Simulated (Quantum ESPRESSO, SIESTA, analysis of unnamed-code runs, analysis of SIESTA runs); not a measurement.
# AlN (P6_3mc):Ge_Al, a ladder of methods on one cell (SIESTA and Quantum ESPRESSO), part 3 of 4

We place the charge-transition levels of Ge_Al in AlN (P6_3mc) with atom-centred orbitals, then repeat the energies at other levels of method to see what holds. Model: a cell of 72 host atoms with 1 Al taken out and 1 Ge put in.

SIESTA and Quantum ESPRESSO ; SIESTA numerical-orbital DFT, PBEsol, DZP basis, PseudoDojo 0.4.1 potentials converted to PSML; charged supercells in a uniform background, point-charge correction with alignment at far sites.

So far. Step 2 (Band edges): The gap at this level is 4.15 eV. Step 3 (Relaxing each charge state): Against the host's sites the lattice moves most at charge 0 (0.24 Å); the smallest move among the states is 0.04 Å.

## (4) Corrections and levels

A charged cell interacts with its images and the background. The point-charge term, screened by the static dielectric constant, takes that out, and the potential far from the defect is aligned with the host's. Chemical potentials: Al (fcc), Ge (diamond) and N (N2 molecule), run alike.

By state, in eV; the first energy still holds the atoms taken out or put in:

| charge | moment (μB) | energy over the host, electrons at the valence top | point-charge term | potential shift at far sites | its spread | correction |
| --- | --- | --- | --- | --- | --- | --- |
| 0 | 1 | -2358.61 | 0.000 | - | - | 0.000 |
| +1 | 0 | -2362.73 | 0.266 | 0.012 | 0.028 | 0.278 |

Potentials at atomic sites for charge +1, some of the atoms; distances and the model charge refer to the site on which the defect was built:

| atom | distance from that site (Å) | potential less the host's (eV) | point-charge model (eV) |
| --- | --- | --- | --- |
| N35 | 1.891 | -0.296 | -0.366 |
| Al13 | 3.116 | -0.039 | -0.067 |
| Al10 | 3.147 | -0.069 | -0.049 |
| N8 | 3.656 | 0.015 | 0.009 |
| N28 | 4.392 | 0.059 | 0.065 |
| N4 | 4.399 | 0.059 | 0.065 |
| N59 | 4.803 | -0.012 | 0.048 |
| Al29 | 5.390 | 0.105 | 0.088 |
| N24 | 5.729 | 0.119 | 0.086 |
| Al14 | 5.901 | 0.138 | 0.106 |
| Al22 | 7.365 | 0.177 | 0.133 |

Over the charge states the far sites scatter by a standard deviation of up to 0.03 eV about the model once its mean shift is taken off, which is the uncertainty of the alignment.

Limit set by the element alone; other compounds of these elements are not counted. Chemical potentials from the elements' reference states: Al 0.00 eV, N -3.35 eV, Ge 0.00 eV. Formation energies (Al-rich), with the Fermi level at the valence top and at the conduction bottom (gap 4.15 eV):

| charge | at valence top (eV) | at conduction bottom (eV) | correction included (eV) |
| --- | --- | --- | --- |
| +1 | 1.10 | 5.26 | 0.28 |
| 0 | 4.94 | 4.94 | 0.00 |

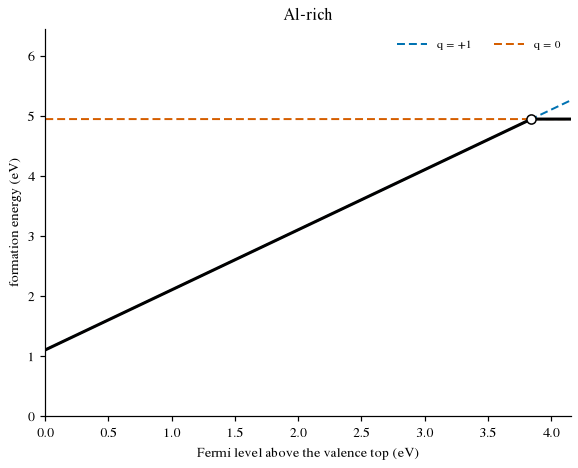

Formation energy against Fermi level; the thick line follows the lowest charge state and circles mark the transition levels.

Limit set by the element alone; other compounds of these elements are not counted. Chemical potentials from the elements' reference states: N 0.00 eV, Al -3.35 eV, Ge 0.00 eV. Formation energy by charge state (N-rich; gap 4.15 eV):

| charge | at valence top (eV) | at conduction bottom (eV) | correction included (eV) |
| --- | --- | --- | --- |
| +1 | -2.25 | 1.90 | 0.28 |
| 0 | 1.59 | 1.59 | 0.00 |

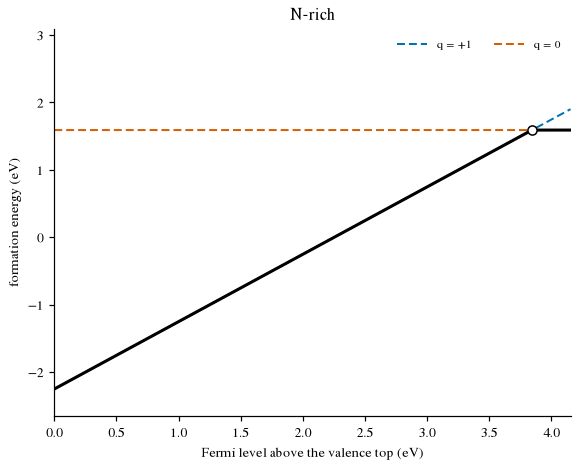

Formation energy against Fermi level; the thick line follows the lowest charge state and circles mark the transition levels.

So at this level: (+1/0) at 3.84 eV (4.12 without the correction), in a gap of 4.15 eV. Before or after the correction (+1/0) lies near a band edge or past it: the carrier may then sit in a band, where the correction doesn't apply, so this need not be the level of a bound state.

## (5) SIESTA, PBEsol, DZP, 2×2×2

The k-points change from one point at (¼, ¼, ¼) to 2×2×2 shifted by half a step on the same structures. A defect state disperses through its periodic images, and a carrier in a host band fills it differently at other k-points; both move the energies of the states that hold these electrons.

File defect.fdf:

```
SystemName                      Al35GeN36
SystemLabel                     defect
NumberOfSpecies                 3
NumberOfAtoms                   72
%block ChemicalSpeciesLabel
  1   13 Al
  2    7 N
  3   32 Ge
%endblock ChemicalSpeciesLabel
LatticeConstant                 1.0 Ang
%block LatticeVectors
     9.367059000    -0.000018000     0.000000000
    -4.683543000     8.112102000     0.000000000
     0.000000000     0.000000000    10.010830000
%endblock LatticeVectors
AtomicCoordinatesFormat         Fractional
%block AtomicCoordinatesAndAtomicSpecies
     0.221193665     0.110578489     0.249332473  1
     0.109565997     0.219571200     0.500740698  1
[... 8 atom lines left out ...]
     0.221864290     0.444897142     0.439695809  2
[... 22 atom lines left out ...]
     0.444527312     0.556556981     0.500605644  3
     0.555427797     0.445296422     0.440023055  2
     0.444173175     0.555833124     0.191019925  2
[... 3 atom lines left out ...]
     0.445251365     0.555809951     0.691614981  2
[... 2 atom lines left out ...]
     0.556071891     0.779203098     0.439996883  2
[... 28 atom lines left out ...]
     0.778497554     0.888917325     0.690363137  2
%endblock AtomicCoordinatesAndAtomicSpecies
%block kgrid.MonkhorstPack
    2   0   0  0.50
    0   2   0  0.50
    0   0   2  0.50
%endblock kgrid.MonkhorstPack
XC.Functional                   GGA
XC.Authors                      PBEsol
PAO.BasisSize                   DZP
PAO.EnergyShift                 0.005 Ry
Mesh.Cutoff                     300 Ry
NetCharge                       1.0
OccupationFunction              FD
ElectronicTemperature           0.01 eV
MaxSCFIterations                150
SCF.MustConverge                true
SCF.Mixer.Method                Pulay
SCF.Mixer.Weight                0.2
SCF.Mixer.History               10
SCF.DM.Tolerance                1.0e-4
SCF.H.Tolerance                 1.0e-3 eV
WriteForces                     true
Charge.Mulliken                 end
SaveRho                         true
SaveElectrostaticPotential      true
Charge.Hirshfeld                end
Charge.Voronoi                  end
```

Command:

```console
> OMP_NUM_THREADS=1 siesta defect.fdf > defect.out
```

Log:

```text
Version         : 5.4.2

                           ***********************
                           *  WELCOME TO SIESTA  *
                           ***********************

[...]
reinit: Reading from file defect.fdf

reinit: -----------------------------------------------------------------------
reinit: System Name: Al35GeN36
reinit: -----------------------------------------------------------------------
reinit: System Label: defect
reinit: -----------------------------------------------------------------------

initatom: Reading input for the pseudopotentials and atomic orbitals ----------
Species number:   1 Atomic number:   13 Label: Al
Species number:   2 Atomic number:    7 Label: N
Species number:   3 Atomic number:   32 Label: Ge

[... pseudopotential checks and orbital generation ...]

prinput: Basis input

PAO.BasisType split

%block ChemicalSpeciesLabel
    1   13 Al                      # Species index, atomic number, species label
    2    7 N                       # Species index, atomic number, species label
    3   32 Ge                      # Species index, atomic number, species label
%endblock ChemicalSpeciesLabel

%block PAO.Basis                 # Define Basis set
# WARNING: This information might be incomplete!
Al                    2                    # Species label, number of l-shells
 n=3   0   2                         # n, l, Nzeta
   6.641      4.635
   1.000      1.000
 n=3   1   2 P   1                   # n, l, Nzeta, Polarization, NzetaPol
   8.738      6.223
[...]
N                     2                    # Species label, number of l-shells
 n=2   0   2                         # n, l, Nzeta
[...]
n=2   1   2 P   1                   # n, l, Nzeta, Polarization, NzetaPol
[...]
(Free)E + p*V (eV/cell)   -14840.0873
Target enthalpy (eV/cell)   -14845.1993
[...]
siesta: Final energy (eV):
siesta:  Band Struct. =   -4202.085090
siesta:       Kinetic =    9714.271597
siesta:       Hartree =    3852.232627
siesta:         Exch. =   -4231.323913
siesta:         Corr. =    -426.266130
siesta:   Exch.-corr. =   -4657.590043
siesta:  Ion-electron =  -16780.892424
siesta:       Ion-ion =   -6973.221084
siesta:         Total =  -14845.199327
siesta:         Fermi =      -5.453310
[...]
siesta: Atomic forces (eV/Ang):
siesta:      1    0.032125   -0.004308   -0.013420
siesta:      2   -0.047582   -0.016087   -0.031055
siesta:      3    0.047374   -0.027898    0.017311
[...]
siesta:     71    0.045327   -0.013504    0.015774
siesta:     72   -0.059771    0.012836    0.016977
siesta: ----------------------------------------
siesta:    Tot   -0.002225    0.000033    0.042343
[...]
siesta: Stress tensor (static) (eV/Ang**3):
siesta:    -0.006773    0.000941    0.000019
siesta:     0.000941   -0.005566    0.000067
siesta:     0.000019    0.000067   -0.007821
[...]
siesta: Cell volume =        760.687471 Ang**3
[...]
siesta: Pressure (static):
siesta:                Solid            Molecule  Units
siesta:           0.00007319          0.00006215  Ry/Bohr**3
siesta:           0.00672027          0.00570641  eV/Ang**3
siesta:          10.76705609          9.14268018  kBar
[...]
mulliken: Qtot =      298.000

Mulliken Atomic Populations:
Atom #   charge [q] valence [e]  Species
     1     0.215761    2.784239  Al
     2     0.227584    2.772416  Al
     3    -0.199166    5.199166  N
     4    -0.200432    5.200432  N
     5     0.229010    2.770990  Al
[...]
7    -0.205759    5.205759  N
[...]
34     1.347426   12.652574  Ge
[...]
69     0.228957    2.771043  Al
    70     0.236527    2.763473  Al
    71    -0.206603    5.206603  N
    72    -0.201678    5.201678  N
 Total     1.000000

[...]
Job completed
```

On the kept structures the largest force at this level is 0.11 eV/Å, so they are close to rest here too.

By state, in eV; the first energy still holds the atoms taken out or put in:

| charge | moment (μB) | energy over the host, electrons at the valence top | point-charge term | potential shift at far sites | its spread | correction |
| --- | --- | --- | --- | --- | --- | --- |
| 0 | 1 | -2358.63 | 0.000 | - | - | 0.000 |
| +1 | 0 | -2362.70 | 0.266 | 0.013 | 0.027 | 0.279 |

Against the first level the gap goes from 4.15 to 4.15 eV, and the level that moves most, (+1/0), from 3.84 to 3.79 eV. Both gaps come from the dense mesh of the unit cell, so this step does not test the gap.

(Continued in part 4 of 4.)

[Logs are printed without paths, hosts, clocks, repeated set-up lines and the standing remarks that a program may print on its own settings, such as how far it seeks lower states.]

[Hosts, paths, dates, database ids (printed as entryN), source tags and the programs' standing remarks are cut or masked in the printed files.]

[For some hosts the program warned that the k-mesh of the response run may be too coarse for force constants and the static dielectric constant; such warnings are not shown here.]

[Charge tables in the logs are Mulliken or Hirshfeld populations, whose sizes and signs can differ; where basis functions stand at a vacancy, SIESTA counts their charge against the missing atom's valence.]

[In relaxation paths of CP2K, step 0 can be the structure after the first move, since the trajectory file begins there, and the last row can be the final structure solved once more.]

[This study's Quantum ESPRESSO runs used version 7.5.]
